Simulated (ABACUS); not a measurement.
# Run report: Sr, band-structure run

The run: band-structure run of Sr (Fm-3m, 1 atom in the cell). Method and program: Kohn-Sham DFT of a periodic cell, PBE, PseudoDojo NC SR 0.5 PBE stringent, no spin polarisation (ABACUS 3.10.1).

The structure derives from an entry of the Crystallography Open Database. It belongs to a series of runs on one base structure; here: bands on the converged density.

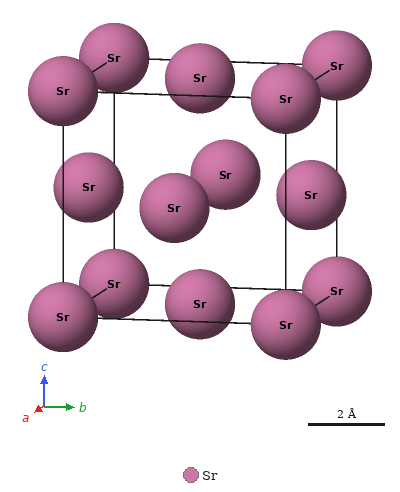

**Figure 1.** The structure (spheres-only view of the cell 4 times as large as that of the calculation, set on its symmetry axes, seen slightly off an axis).

## Input
```
INPUT_PARAMETERS
suffix              Sr
calculation         nscf
basis_type          lcao
pseudo_dir          ./
orbital_dir         ./
symmetry            -1
dft_functional      pbe
ecutwfc             100.0
pseudo_rcut         10
nspin               1
nbands              15
ks_solver           scalapack_gvx
smearing_method     fd
smearing_sigma      0.00367493
scf_thr             1e-07
scf_nmax            100
mixing_type         broyden
mixing_beta         0.7
init_chg            file
out_band            1
```

## File STRU
```
ATOMIC_SPECIES
Sr 87.6200 Sr.upf

NUMERICAL_ORBITAL
Sr_confined-atom_9au_4s3p3d1f.orb

LATTICE_CONSTANT
1.8897261246

LATTICE_VECTORS
0.0000000000 3.0423500000 3.0423500000
3.0423500000 0.0000000000 3.0423500000
3.0423500000 3.0423500000 0.0000000000

ATOMIC_POSITIONS
Direct

Sr
0.0
1
0.0000000000 0.0000000000 0.0000000000 1 1 1
```

## File KPT
```
K_POINTS
12
Line
0.00000000 0.00000000 0.00000000 10 // G
0.50000000 0.00000000 0.50000000 10 // X
0.50000000 0.25000000 0.75000000 10 // W
0.37500000 0.37500000 0.75000000 10 // K
0.00000000 0.00000000 0.00000000 10 // G
0.50000000 0.50000000 0.50000000 10 // L
0.62500000 0.25000000 0.62500000 10 // U
0.50000000 0.25000000 0.75000000 10 // W
0.50000000 0.50000000 0.50000000 10 // L
0.37500000 0.37500000 0.75000000 1 // K
0.62500000 0.25000000 0.62500000 10 // U
0.50000000 0.00000000 0.50000000 1 // X
```

Launched with:
```bash
OMP_NUM_THREADS=1 mpirun -np 4 abacus > log
```

## The program's output
```
ABACUS v3.10.1

               Atomic-orbital Based Ab-initio Computation at UStc

 ------------------------------------------------------------------------------------

 READING GENERAL INFORMATION
                           global_out_dir = OUT.Sr/
                           global_in_card = INPUT
                               pseudo_dir = ./
                              orbital_dir = ./
                                    DSIZE = 4
                                    GSIZE = 1

 READING UNITCELL INFORMATION
                                    ntype = 1
                  lattice constant (Bohr) = 1.88973
              lattice constant (Angstrom) = 1

 READING ATOM TYPE 1
                               atom label = Sr
                      L=0, number of zeta = 4
                      L=1, number of zeta = 3
                      L=2, number of zeta = 3
                      L=3, number of zeta = 1
             number of atom for this type = 1

                        TOTAL ATOM NUMBER = 1
DIRECT COORDINATES
    atom                   x                   y                   z     mag                  vx                  vy                  vz
taud_Sr1            0.0000000000        0.0000000000        0.0000000000  0.0000        0.0000000000        0.0000000000        0.0000000000

                          Volume (Bohr^3) = 380.062
                             Volume (A^3) = 56.3193

 Lattice vectors: (Cartesian coordinate: in unit of a_0)
                   +0            +3.04235            +3.04235
             +3.04235                  +0            +3.04235
             +3.04235            +3.04235                  +0
 Reciprocal vectors: (Cartesian coordinate: in unit of 2 pi/a_0)
            -0.164347           +0.164347           +0.164347
            +0.164347           -0.164347           +0.164347
            +0.164347           +0.164347           -0.164347
 The esolver type has been set to : ksdft_lcao

                PAO radial cut off (Bohr) = 10

 Read in pseudopotential file is Sr.upf
                     pseudopotential type = NC
          exchange-correlation functional = PBE
                 nonlocal core correction = 1
                        valence electrons = 10
                                     lmax = 2
                           number of zeta = 3
                     number of projectors = 6
                           L of projector = 0
                           L of projector = 0
                           L of projector = 1
                           L of projector = 1
                           L of projector = 2
                           L of projector = 2
     initial pseudo atomic orbital number = 5

 SETUP THE ELECTRONS NUMBER
            electron number of element Sr = 10
      total electron number of element Sr = 10
            AUTOSET number of electrons:  = 10
                           occupied bands = 5
                                   NLOCAL = 35
                                   NBANDS = 15
                                   NBANDS = 15
                                   NLOCAL = 35

%%%%%%%%%%%%%%%%%%%%%%%%%%%%%%%%%%%%%%%%%%%%%%%%%%%%%%%%%%%%%%%%%%%%%%%%%%%%%%%%%%%%%%%%%%%%%%%%%%%%%%%%%%
 Warning: the number of valence electrons in pseudopotential > 2 for Sr: [Kr] 5s2
 Pseudopotentials with additional electrons can yield (more) accurate outcomes, but may be less efficient.
 If you're confident that your chosen pseudopotential is appropriate, you can safely ignore this warning.
%%%%%%%%%%%%%%%%%%%%%%%%%%%%%%%%%%%%%%%%%%%%%%%%%%%%%%%%%%%%%%%%%%%%%%%%%%%%%%%%%%%%%%%%%%%%%%%%%%%%%%%%%%

 SETUP THE PLANE WAVE BASIS
 energy cutoff for charge/potential (unit:Ry) = 400
            fft grid for charge/potential = [ 54, 54, 54 ]
                        fft grid division = [ 2, 2, 2 ]
        big fft grid for charge/potential = [ 27, 27, 27 ]
                                     nbxx = 5103
                                     nrxx = 40824

 SETUP PLANE WAVES FOR CHARGE/POTENTIAL
                    number of plane waves = 51445
                         number of sticks = 1813

 PARALLEL PW FOR CHARGE/POTENTIAL
     PROC   COLUMNS(POT)             PW
        1            454          12864
        2            453          12860
        3            453          12861
        4            453          12860
 --------------- sum -------------------
        4           1813          51445
                            number of |g| = 449
                                  max |g| = 36.1661
                                  min |g| = 0.0810295

----------- Double Check Mixing Parameters Begin ------------
mixing_type: broyden
mixing_beta: 0.7
mixing_gg0: 1
mixing_gg0_min: 0.1
mixing_ndim: 8
----------- Double Check Mixing Parameters End ------------

 SETUP K-POINTS
                                    nspin = 1
                                   nkstot = 102
K-POINTS DIRECT COORDINATES
 KPOINTS    DIRECT_X    DIRECT_Y    DIRECT_Z  WEIGHT
       1  0.00000000  0.00000000  0.00000000  1.0000
       2  0.05000000  0.00000000  0.05000000  1.0000
       3  0.10000000  0.00000000  0.10000000  1.0000
       4  0.15000000  0.00000000  0.15000000  1.0000
       5  0.20000000  0.00000000  0.20000000  1.0000
       6  0.25000000  0.00000000  0.25000000  1.0000
       7  0.30000000  0.00000000  0.30000000  1.0000
       8  0.35000000  0.00000000  0.35000000  1.0000
       9  0.40000000  0.00000000  0.40000000  1.0000
      10  0.45000000  0.00000000  0.45000000  1.0000
      11  0.50000000  0.00000000  0.50000000  1.0000
      12  0.50000000  0.02500000  0.52500000  1.0000
      13  0.50000000  0.05000000  0.55000000  1.0000
      14  0.50000000  0.07500000  0.57500000  1.0000
      15  0.50000000  0.10000000  0.60000000  1.0000
      16  0.50000000  0.12500000  0.62500000  1.0000
      17  0.50000000  0.15000000  0.65000000  1.0000
      18  0.50000000  0.17500000  0.67500000  1.0000
      19  0.50000000  0.20000000  0.70000000  1.0000
      20  0.50000000  0.22500000  0.72500000  1.0000
      21  0.50000000  0.25000000  0.75000000  1.0000
      22  0.48750000  0.26250000  0.75000000  1.0000
      23  0.47500000  0.27500000  0.75000000  1.0000
      24  0.46250000  0.28750000  0.75000000  1.0000
      25  0.45000000  0.30000000  0.75000000  1.0000
      26  0.43750000  0.31250000  0.75000000  1.0000
      27  0.42500000  0.32500000  0.75000000  1.0000
      28  0.41250000  0.33750000  0.75000000  1.0000
      29  0.40000000  0.35000000  0.75000000  1.0000
      30  0.38750000  0.36250000  0.75000000  1.0000
[... 72 further k points ...]

           k-point number in this process = 102
       minimum distributed K point number = 102

[... K-POINTS CARTESIAN COORDINATES: 102 rows ...]

[... K-POINTS DIRECT COORDINATES: 102 rows ...]

 SETUP PLANE WAVES FOR WAVE FUNCTIONS
     energy cutoff for wavefunc (unit:Ry) = 100
              fft grid for wave functions = [ 54, 54, 54 ]
                    number of plane waves = 7727
                         number of sticks = 511

 PARALLEL PW FOR WAVE FUNCTIONS
     PROC   COLUMNS(POT)             PW
        1            128           1931
        2            128           1933
        3            128           1933
        4            127           1930
 --------------- sum -------------------
        4            511           7727

 SET NONLOCAL PSEUDOPOTENTIAL PROJECTORS
 max number of nonlocal projetors among all species is 6

 -------------------------------------------
 NONSELF-CONSISTENT
 -------------------------------------------

 SETUP SEARCHING RADIUS FOR PROGRAM TO SEARCH ADJACENT ATOMS
                  longest orb rcut (Bohr) = 9
   longest nonlocal projector rcut (Bohr) = 1.54
                     search radius (Bohr) = 21.1
              searching radius is (Bohr)) = 21.1
         searching radius unit is (Bohr)) = 1.89
                         PeriodicBoundary = 1
                        Radius(unit:lat0) = 11.2
                                   glayer = [ 5, 5, 5 ]
                             glayer_minus = [ 4, 4, 4 ]

Find the coordinate range of the input atom(unit:lat0).
                                  min_tau = [ -24.3, -24.3, -24.3 ]
                                  max_tau = [ 24.3, 24.3, 24.3 ]
                                BoxNumber = [ 9, 9, 9 ]

 SETUP EXTENDED REAL SPACE GRID FOR GRID INTEGRATION
                          real space grid = [ 54, 54, 54 ]
                 big cell numbers in grid = [ 27, 27, 27 ]
             meshcell numbers in big cell = [ 2, 2, 2 ]
                        extended fft grid = [ 37, 37, 37 ]
                dimension of extened grid = [ 102, 102, 102 ]
                            UnitCellTotal = 125
              Atom number in sub-FFT-grid = 1
    Local orbitals number in sub-FFT-grid = 35
                                ParaV.nnr = 17820
                                 init_chg = file
 try to read charge from file
 Read in the charge density: OUT.Sr//Sr-CHARGE-DENSITY.restart

 LCAO ALGORITHM --------------- ION=   1  ELEC=   1--------------------------------
[... levels at 102 k points of this process ...]

 Density error is 0.00000000000
----------------------------------------------------------
     Energy           Rydberg                 eV
----------------------------------------------------------
 E_KohnSham     -68.4132055208       -930.8094135278
 E_KS(sigma->0) -68.4118476266       -930.7909384296
 E_Harris       -68.4132055208       -930.8094135278
 E_band         -10.0788542997       -137.1298477884
 E_one_elec     -25.9426617186       -352.9680206596
 E_Hartree      14.0175923382        190.7191280401
 E_xc           -16.6115642081       -226.0119259226
 E_Ewald        -39.8738561439       -542.5116447893
 E_entropy(-TS) -0.0027157884        -0.0369501965
 E_descf        0.0000000000         0.0000000000
 E_exx          0.0000000000         0.0000000000
 E_Fermi        0.3670970126         4.9946110902
----------------------------------------------------------

 charge density convergence is achieved
 final etot is -930.80941353 eV
 EFERMI = 4.9946110902 eV

 STATE ENERGY(eV) AND OCCUPATIONS    NSPIN == 1
 1/102 kpoint (Cartesian) = 0.0000 0.0000 0.0000 (1589 pws)
       1       -31.6799      0.0196078
       2       -13.5706      0.0196078
       3       -13.5706      0.0196078
       4       -13.5706      0.0196078
       5        1.37471      0.0196078
       6        7.30000    1.85391e-22
       7        7.30000    1.85391e-22
       8        7.30000    1.85391e-22
       9        8.73405    6.48740e-35
      10        8.73405    6.48740e-35
      11        11.9963    2.99303e-63
      12        14.0568    3.79425e-81
      13        14.0568    3.79425e-81
      14        14.0568    3.79425e-81
      15        19.4617        0.00000

 2/102 kpoint (Cartesian) = 0.0000 0.016435 0.0000 (1592 pws)
       1       -31.6795      0.0196078
       2       -13.5750      0.0196078
       3       -13.5722      0.0196078
       4       -13.5722      0.0196078
       5        1.42712      0.0196078
       6        7.21715    9.72044e-22
       7        7.32501    1.12429e-22
       8        7.32501    1.12429e-22
       9        8.63825    4.40754e-34
      10        8.75446    4.31329e-35
      11        12.1535    1.29112e-64
      12        13.9944    1.32119e-80
      13        14.0862    2.10988e-81
      14        14.0862    2.10988e-81
      15        18.9149        0.00000

 3/102 kpoint (Cartesian) = 0.0000 0.032869 0.0000 (1598 pws)
       1       -31.6784      0.0196078
       2       -13.5877      0.0196078
       3       -13.5769      0.0196078
       4       -13.5769      0.0196078
       5        1.58246      0.0196078
       6        6.99870    7.67531e-20
       7        7.40056    2.48090e-23
       8        7.40056    2.48090e-23
       9        8.36898    9.61696e-32
      10        8.81446    1.29916e-35
      11        12.5935    1.94649e-68
      12        13.8844    1.19403e-79
      13        14.1428    6.79770e-82
      14        14.1428    6.79770e-82
      15        18.0577        0.00000

 4/102 kpoint (Cartesian) = 0.0000 0.049304 0.0000 (1601 pws)
       1       -31.6765      0.0196078
       2       -13.6073      0.0196078
       3       -13.5842      0.0196078
       4       -13.5842      0.0196078
       5        1.83504      0.0196078
       6        6.70640    2.65482e-17
       7        7.52830    1.92777e-24
       8        7.52830    1.92777e-24
       9        7.97641    2.47095e-28
      10        8.91049    1.90339e-36
      11        13.2440    4.35929e-74
      12        13.8360    3.13895e-79
      13        14.1226    1.01824e-81
      14        14.1226    1.01824e-81
      15        16.8778        0.00000

 5/102 kpoint (Cartesian) = 0.0000 0.065739 0.0000 (1597 pws)
       1       -31.6743      0.0196078
       2       -13.6315      0.0196078
       3       -13.5933      0.0196078
       4       -13.5933      0.0196078
       5        2.17502      0.0196078
       6        6.39434    1.36304e-14
       7        7.52545    2.04089e-24
       8        7.71084    5.00697e-26
       9        7.71084    5.00697e-26
      10        9.03676    1.52307e-37
      11        13.8819    1.25464e-79
      12        13.8819    1.25464e-79
      13        13.8837    1.20994e-79
      14        14.0176    8.31942e-81
      15        15.6575        0.00000

 6/102 kpoint (Cartesian) = 0.0000 0.082173 0.0000 (1600 pws)
       1       -31.6717      0.0196078
       2       -13.6579      0.0196078
       3       -13.6035      0.0196078
       4       -13.6035      0.0196078
       5        2.58721      0.0196078
       6        6.09797    5.11398e-12
       7        7.07526    1.66016e-20
       8        7.95129    4.08364e-28
       9        7.95129    4.08364e-28
      10        9.18494    7.86497e-39
      11        13.3907    2.31484e-75
      12        13.3907    2.31484e-75
      13        13.9574    2.76894e-80
      14        14.5330    2.77415e-85
      15        14.8232    8.37080e-88

[... levels at 96 further k points ...]

 --------------------------------------------
 !FINAL_ETOT_IS -930.8094135278481 eV
 --------------------------------------------

 Output bands in file: OUT.Sr/BANDS_1.dat
```

## Standard output
```
ABACUS v3.10.1

               Atomic-orbital Based Ab-initio Computation at UStc

%%%%%%%%%%%%%%%%%%%%%%%%%%%%%%%%%%%%%%%%%%%%%%%%%%%%%%%%%%%%%%%%%%%%%%%%%%%%%%%%%%%%%%%%%%%%%%%%%%%%%%%%%
 Warning: the number of valence electrons in pseudopotential > 2 for Sr: [Kr] 5s2
 Pseudopotentials with additional electrons can yield (more) accurate outcomes, but may be less efficient.
 If you're confident that your chosen pseudopotential is appropriate, you can safely ignore this warning.
%%%%%%%%%%%%%%%%%%%%%%%%%%%%%%%%%%%%%%%%%%%%%%%%%%%%%%%%%%%%%%%%%%%%%%%%%%%%%%%%%%%%%%%%%%%%%%%%%%%%%%%%%

 UNIFORM GRID DIM        : 54 * 54 * 54
 UNIFORM GRID DIM(BIG)   : 27 * 27 * 27
 ---------------------------------------------------------
 ---------------------------------------------------------
 SPIN    KPOINTS         PROCESSORS  THREADS     NBASE
 1       102             4           4           35
 ---------------------------------------------------------
 Use Systematically Improvable Atomic bases
 ---------------------------------------------------------
 ELEMENT ORBITALS        NBASE       NATOM       XC
 Sr      4s3p3d1f-9au    35          1
 ---------------------------------------------------------
 Initial plane wave basis and FFT box
 ---------------------------------------------------------
 -------------------------------------------
 NONSELF-CONSISTENT :
 -------------------------------------------
 START CHARGE      : file
 ITER       ETOT/eV          EDIFF/eV         DRHO     TIME/s
 GV1     -9.30809414e+02   0.00000000e+00   0.0000e+00   1.95
```

## Summary

```tsv
quantity	value
outcome	converged
space group (tolerance 0.01 Å)	Fm-3m (225)
electrons treated	10
Fermi energy of the self-consistent step	4.997 eV
hardware	4 threads of Intel Xeon (Sapphire Rapids), 16 GiB of memory available, shared host
wall time	3 s (CPU time 11 s)
peak memory	0.48 GiB
```

## Notes

Points of doubt noted for this run: home made orbitals.
